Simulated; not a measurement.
**SbH2+ (triplet): correlated methods under varied settings at distance Sb1–H2 = 4.455 Å**

Aim: run SbH2+ (triplet) at one geometry under a spread of methods and options, and see what each costs and gives.

The runs use an electronic-structure code, Gaussian basis; the settings change from run to run.

13 further runs of the same task are left out: 11 that didn't finish, 2 set aside as unsound or not needed.

## Step 1: The geometry

The geometry derives from a PBE0/def2-TZVP stationary point (not a proven minimum). One bond is set to the value named and the two fragments are kept rigid. No spin-orbit coupling is included. Elements past krypton take def2 core potentials.

3 atoms, charge 1, spin multiplicity 3.

Atoms are counted from 1 here; the program's logs count them from 0.

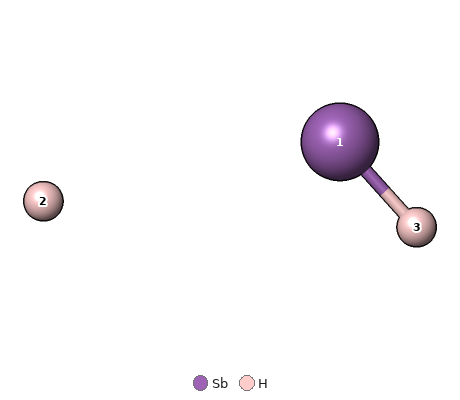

The structure; antimony purple, hydrogen pink; atoms are numbered from 1 in the order of the file.

Coordinates:

```xyz
3
H2Sb
Sb    0.0000   -0.0248    0.0196
H     0.0000    2.1817   -3.8507
H     0.0000    0.8126    1.4884
```

## Step 2: CCSD(T) on ROHF/def2-mTZVP

Input file in.yaml:

```yaml
crystal:
  periodic: [false, false, false]
  atoms:
    - {symbol: Sb, position_ang: [0.000000, -0.024787, 0.019555]}
    - {symbol: H, position_ang: [0.000000, 2.181664, -3.850665]}
    - {symbol: H, position_ang: [0.000000, 0.812592, 1.488358]}
basis:
  gaussian: {orbitals: def2-mTZVP}
total_charge: 1
magnetization: {spin_polarized: false, initial_magnetization: 2}
correlation: {method: ccsd_t, electrons: valence, diis_vectors: 2}
```

On the command line:

```
$ dft run in.yaml --threads 1 --pin off --events-out ev --progress --plain --max-ram 2393MiB
```

Output:

```text
Functional definition: HF
  name "HF"
  cite "Fock, Z. Phys. 61, 126 (1930) doi:10.1007/BF01340294"
  parent pbe
  exchange = exact_x
  correlation = 0
486 factors; integrals over basis functions are off by at most 2.8e-4 eV
mean field evaluation 1: about -6525.8597 eV, gradient 1.1e1 eV
mean field evaluation 2: about -6525.8621 eV, gradient 1.1e1 eV
mean field evaluation 4: about -6530.9545 eV, gradient 6.3e0 eV
mean field evaluation 8: about -6531.1906 eV, gradient 1.1e-1 eV
mean field evaluation 16: about -6531.1910 eV, gradient 2.4e-1 eV
mean field evaluation 32: about -6531.1954 eV, gradient 1.7e-4 eV
mean field evaluation 64: about -6531.1894 eV, gradient 1.6e0 eV
mean field evaluation 96: about -6531.1907 eV, gradient 1.1e-6 eV
mean field evaluation 128: about -6531.1954 eV, gradient 3.7e-3 eV
mean field evaluation 160: about -6527.3325 eV, gradient 5.5e-3 eV
mean field evaluation 192: about -6529.9084 eV, gradient 5.2e0 eV
mean field -6531.19544160 eV, -240.0170054755 hartree, gradient 7.1e-7 eV, S^2 2.000000; 7 other end points of the search recorded, 0 dependent functions left out
mean field evaluation 224: about -6531.2992 eV, gradient 4.7e-2 eV
mean field evaluation 256: about -6531.2978 eV, gradient 6.5e-2 eV
determinant -6531.19544160 eV, -240.0170054755 hartree, with singles and doubles -6534.66990129 eV, -240.1446895139 hartree
determinant -6531.19071246 eV, -240.0168316828 hartree, with singles and doubles -6534.66534239 eV, -240.1445219774 hartree
determinant -6531.19544160 eV, -240.0170054755 hartree, with singles and doubles -6534.68317579 eV, -240.1451773429 hartree
determinant -6531.19071246 eV, -240.0168316828 hartree, with singles and doubles -6534.67865738 eV, -240.1450112946 hartree
4 core orbitals not correlated: weight in the atoms' cores, before any rotation towards them, 1.000 or more for the frozen orbitals, at most 0.000 for the correlated occupied ones
reference -6531.19544160 eV, -240.0170054755 hartree; 9, 7 occupied and 29, 31 virtual orbitals, 486 factors
second order -2.91000194 eV of doubles, -0.06423890 eV of singles
cycle   1  -3.48773468 eV  change   -4.9e-7 eV  update   5.6e-6
perturbative correction -0.07779670 eV, -0.0028589761 hartree
Total energy: -6534.76097298 eV, -240.1480363371 hartree
```

It took 14 s on 1 thread of Intel Xeon at 2.50GHz, shared host.

From the report: correlation -3.5655 eV; T1 0.012; largest double amplitude 0.08.

## Step 3: CCSDT on ROHF/def2-SVP

in.yaml: that of step 2 with these lines changed.

```diff
@@ -7,5 +7,6 @@
 basis:
-  gaussian: {orbitals: def2-mTZVP}
+  gaussian: {orbitals: def2-SVP}
 total_charge: 1
 magnetization: {spin_polarized: false, initial_magnetization: 2}
-correlation: {method: ccsd_t, electrons: valence, diis_vectors: 2}
+correlation: {method: ccsdt, electrons: outside_noble_gas}
+accuracy: high
```

Same command.

Output:

```text
Functional definition: HF
  name "HF"
  cite "Fock, Z. Phys. 61, 126 (1930) doi:10.1007/BF01340294"
  parent pbe
  exchange = exact_x
  correlation = 0
762 factors; integrals over basis functions are off by at most 4.7e-9 eV
mean field evaluation 1: about -6525.8140 eV, gradient 9.3e0 eV
mean field evaluation 2: about -6525.8373 eV, gradient 9.3e0 eV
mean field evaluation 4: about -6530.9083 eV, gradient 6.3e0 eV
mean field evaluation 8: about -6531.1407 eV, gradient 5.3e-1 eV
mean field evaluation 16: about -6531.1442 eV, gradient 2.9e-7 eV
mean field evaluation 32: about -6531.1492 eV, gradient 1.7e-2 eV
mean field evaluation 64: about -6531.1442 eV, gradient 2.9e-6 eV
mean field evaluation 96: about -6531.1493 eV, gradient 1.5e-2 eV
mean field evaluation 128: about -6531.1437 eV, gradient 3.0e-1 eV
mean field evaluation 160: about -6531.1491 eV, gradient 3.2e-2 eV
mean field evaluation 192: about -6527.2791 eV, gradient 9.2e-1 eV
mean field -6531.14916588 eV, -240.0153048744 hartree, gradient 1.8e-8 eV, S^2 2.000000; 7 other end points of the search recorded, 0 dependent functions left out
mean field evaluation 224: about -6525.7892 eV, gradient 8.1e0 eV
mean field evaluation 256: about -6531.2471 eV, gradient 1.8e-2 eV
mean field evaluation 288: about -6531.2464 eV, gradient 7.9e-2 eV
mean field evaluation 320: about -6529.9203 eV, gradient 1.2e-3 eV
determinant -6531.14916588 eV, -240.0153048744 hartree, with singles and doubles -6533.30102804 eV, -240.0943843498 hartree
determinant -6531.14417133 eV, -240.0151213279 hartree, with singles and doubles -6533.29622221 eV, -240.0942077388 hartree
determinant -6531.14916588 eV, -240.0153048744 hartree, with singles and doubles -6533.30022529 eV, -240.0943548494 hartree
determinant -6531.14417133 eV, -240.0151213279 hartree, with singles and doubles -6533.29544736 eV, -240.0941792638 hartree
9 core orbitals not correlated: weight in the atoms' cores, before any rotation towards them, 0.999 or more for the frozen orbitals, at most 0.000 for the correlated occupied ones
reference -6531.14916588 eV, -240.0153048744 hartree; 4, 2 occupied and 23, 25 virtual orbitals, 762 factors
second order -1.55459530 eV of doubles, -0.05644159 eV of singles
cycle   1  -1.98014018 eV  change   -3.7e-1 eV  update   5.6e-2
cycle   2  -2.18092343 eV  change   -2.0e-1 eV  update   2.4e-2
cycle   3  -2.19425778 eV  change   -1.3e-2 eV  update   6.2e-3
cycle   4  -2.19646412 eV  change   -2.2e-3 eV  update   2.1e-3
cycle   5  -2.19568723 eV  change    7.8e-4 eV  update   9.9e-4
cycle   6  -2.19576447 eV  change   -7.7e-5 eV  update   4.3e-4
cycle   7  -2.19606129 eV  change   -3.0e-4 eV  update   1.6e-4
cycle   8  -2.19602418 eV  change    3.7e-5 eV  update   6.4e-5
cycle   9  -2.19599980 eV  change    2.4e-5 eV  update   3.6e-5
cycle  10  -2.19601997 eV  change   -2.0e-5 eV  update   2.6e-5
cycle  11  -2.19602792 eV  change   -8.0e-6 eV  update   2.1e-5
cycle  12  -2.19602413 eV  change    3.8e-6 eV  update   1.5e-5
cycle  13  -2.19601203 eV  change    1.2e-5 eV  update   8.4e-6
cycle  14  -2.19601410 eV  change   -2.1e-6 eV  update   4.5e-6
cycle  15  -2.19601737 eV  change   -3.3e-6 eV  update   2.7e-6
cycle  16  -2.19601766 eV  change   -2.9e-7 eV  update   1.9e-6
cycle  17  -2.19601680 eV  change    8.6e-7 eV  update   1.3e-6
cycle  18  -2.19601643 eV  change    3.7e-7 eV  update   6.9e-7
cycle  19  -2.19601658 eV  change   -1.5e-7 eV  update   2.9e-7
cycle  20  -2.19601674 eV  change   -1.6e-7 eV  update   1.5e-7
cycle  21  -2.19601677 eV  change   -2.8e-8 eV  update   9.9e-8
cycle  22  -2.19601674 eV  change    2.7e-8 eV  update   6.6e-8
cycle  23  -2.19601672 eV  change    1.7e-8 eV  update   3.9e-8
cycle  24  -2.19601671 eV  change    1.6e-8 eV  update   2.4e-8
cycle  25  -2.19601672 eV  change   -1.5e-8 eV  update   2.1e-8
cycle  26  -2.19601672 eV  change   -2.9e-9 eV  update   1.9e-8
cycle  27  -2.19601673 eV  change   -3.5e-9 eV  update   1.2e-8
cycle  28  -2.19601673 eV  change   -2.5e-9 eV  update   9.5e-9
cycle  29  -2.19601673 eV  change    1.1e-9 eV  update   7.8e-9
cycle  30  -2.19601673 eV  change   5.4e-10 eV  update   1.1e-8
cycle  31  -2.19601673 eV  change   2.8e-10 eV  update   1.3e-8
cycle  32  -2.19601673 eV  change  -9.9e-11 eV  update   1.2e-8
cycle  33  -2.19601673 eV  change   2.3e-11 eV  update   8.4e-9
cycle  34  -2.19601673 eV  change   3.4e-10 eV  update   4.7e-9
cycle  35  -2.19601673 eV  change  -5.9e-12 eV  update   2.3e-9
cycle  36  -2.19601673 eV  change  -1.1e-10 eV  update   1.5e-9
cycle  37  -2.19601673 eV  change  -7.4e-11 eV  update   1.0e-9
cycle  38  -2.19601673 eV  change  -2.4e-11 eV  update  6.0e-10
Total energy: -6533.34518261 eV, -240.0960070006 hartree
```

It took 16 s on 1 thread of Intel Xeon at 2.50GHz, shared host.

From the report: correlation -2.1960 eV; T1 0.018; largest double amplitude 0.10.

## Step 4: BCCD(T) on ROHF/def2-SVP

in.yaml: that of step 3 with these lines changed.

```diff
@@ -10,3 +10,3 @@
 magnetization: {spin_polarized: false, initial_magnetization: 2}
-correlation: {method: ccsdt, electrons: outside_noble_gas}
-accuracy: high
+correlation: {method: bccd_t, electrons: all}
+output: {forces: true}
```

The command is unchanged.

Output:

```text
Functional definition: HF
  name "HF"
  cite "Fock, Z. Phys. 61, 126 (1930) doi:10.1007/BF01340294"
  parent pbe
  exchange = exact_x
  correlation = 0
437 factors; integrals over basis functions are off by at most 5.6e-4 eV
mean field evaluation 1: about -6525.8149 eV, gradient 9.3e0 eV
mean field evaluation 2: about -6525.8364 eV, gradient 9.3e0 eV
mean field evaluation 4: about -6530.9081 eV, gradient 6.3e0 eV
mean field evaluation 8: about -6531.1407 eV, gradient 5.3e-1 eV
mean field evaluation 16: about -6531.1447 eV, gradient 2.2e-1 eV
mean field evaluation 32: about -6531.1491 eV, gradient 1.1e-3 eV
mean field evaluation 64: about -6531.1441 eV, gradient 1.2e-5 eV
mean field evaluation 96: about -6531.1441 eV, gradient 1.1e-4 eV
mean field evaluation 128: about -6530.5835 eV, gradient 7.4e0 eV
mean field evaluation 160: about -6527.3392 eV, gradient 1.7e0 eV
mean field evaluation 192: about -6525.1257 eV, gradient 2.0e0 eV
mean field -6531.14912916 eV, -240.0153035248 hartree, gradient 7.9e-11 eV, S^2 2.000000; 7 other end points of the search recorded, 0 dependent functions left out
mean field evaluation 224: about -6531.2470 eV, gradient 8.8e-4 eV
mean field evaluation 256: about -6531.2062 eV, gradient 4.9e-1 eV
mean field evaluation 288: about -6527.8507 eV, gradient 8.5e0 eV
determinant -6531.14912916 eV, -240.0153035248 hartree, with singles and doubles -6534.20007470 eV, -240.1274237054 hartree
determinant -6531.14414176 eV, -240.0151202411 hartree, with singles and doubles -6534.19530811 eV, -240.1272485363 hartree
determinant -6531.14912916 eV, -240.0153035248 hartree, with singles and doubles -6534.20875116 eV, -240.1277425593 hartree
determinant -6531.14414176 eV, -240.0151202411 hartree, with singles and doubles -6534.20400532 eV, -240.1275681531 hartree
mean field evaluation 320: about -6531.1491 eV, gradient 2.1e-6 eV
reference -6531.14912916 eV, -240.0153035248 hartree; 13, 11 occupied and 23, 25 virtual orbitals, 437 factors
second order -2.46861962 eV of doubles, -0.06170094 eV of singles
cycle   1  -3.05844839 eV  change    1.2e-3 eV  update   2.0e-3
cycle   2  -3.05726860 eV  change    1.2e-3 eV  update   6.7e-4
cycle   3  -3.05715323 eV  change    1.2e-4 eV  update   3.5e-4
cycle   4  -3.05713667 eV  change    1.7e-5 eV  update   1.4e-4
cycle   5  -3.05717018 eV  change   -3.4e-5 eV  update   4.6e-5
cycle   6  -3.05716170 eV  change    8.5e-6 eV  update   1.3e-5
cycle   7  -3.05716231 eV  change   -6.1e-7 eV  update   4.6e-6
cycle   8  -3.05716236 eV  change   -4.5e-8 eV  update   2.2e-6
cycle   9  -3.05716174 eV  change    6.1e-7 eV  update   1.4e-6
cycle  10  -3.05716154 eV  change    2.1e-7 eV  update   9.2e-7
cycle  11  -3.05716159 eV  change   -5.4e-8 eV  update   4.8e-7
cycle  12  -3.05716183 eV  change   -2.4e-7 eV  update   2.3e-7
cycle  13  -3.05716190 eV  change   -7.4e-8 eV  update   1.1e-7
cycle  14  -3.05716190 eV  change  -1.6e-10 eV  update   7.8e-8
cycle  15  -3.05716189 eV  change    1.3e-8 eV  update   6.1e-8
cycle  16  -3.05716188 eV  change    1.4e-8 eV  update   4.8e-8
cycle  17  -3.05716187 eV  change    8.5e-9 eV  update   3.3e-8
cycle  18  -3.05716186 eV  change    6.4e-9 eV  update   2.1e-8
cycle  19  -3.05716187 eV  change   -8.8e-9 eV  update   1.4e-8
cycle  20  -3.05716189 eV  change   -1.6e-8 eV  update   1.0e-8
cycle  21  -3.05716188 eV  change    1.2e-9 eV  update   8.4e-9
cycle  22  -3.05716188 eV  change   6.7e-10 eV  update   7.6e-9
cycle  23  -3.05716188 eV  change  -8.5e-10 eV  update   5.3e-9
cycle  24  -3.05716188 eV  change  -6.7e-10 eV  update   4.5e-9
cycle  25  -3.05716188 eV  change    2.3e-9 eV  update   4.8e-9
cycle  26  -3.05716188 eV  change  -7.0e-10 eV  update   4.1e-9
cycle  27  -3.05716188 eV  change    1.2e-9 eV  update   3.9e-9
cycle   1  -3.05716142 eV  update   1.1e-7
cycle   2  -3.05716132 eV  change    1.1e-7 eV  update   4.1e-8
cycle   3  -3.05716129 eV  change    3.1e-8 eV  update   1.4e-8
cycle   4  -3.05716129 eV  change  -8.2e-10 eV  update   3.8e-9
cycle   5  -3.05716129 eV  change   2.4e-10 eV  update   1.2e-9
perturbative correction -0.06531292 eV, -0.0024002056 hartree
the calculation of the forces begins
Total energy: -6534.27160337 eV, -240.1300523355 hartree
Atom 0 at     0.000000    -0.024787     0.019555 Å, force    -0.000000    -0.175905    -0.321473 eV/Å
Atom 1 at     0.000000     2.181664    -3.850665 Å, force    -0.000000    -0.004369     0.009133 eV/Å
Atom 2 at     0.000000     0.812592     1.488358 Å, force     0.000000     0.180274     0.312340 eV/Å
Dipole moment:     0.000000     0.000833     0.129345 e Å
```

It took 48 s on 1 thread of Intel Xeon at 2.50GHz, shared host.

From the report: correlation -3.1225 eV; largest double amplitude 0.09.

(Continued in part 2 of 2.)
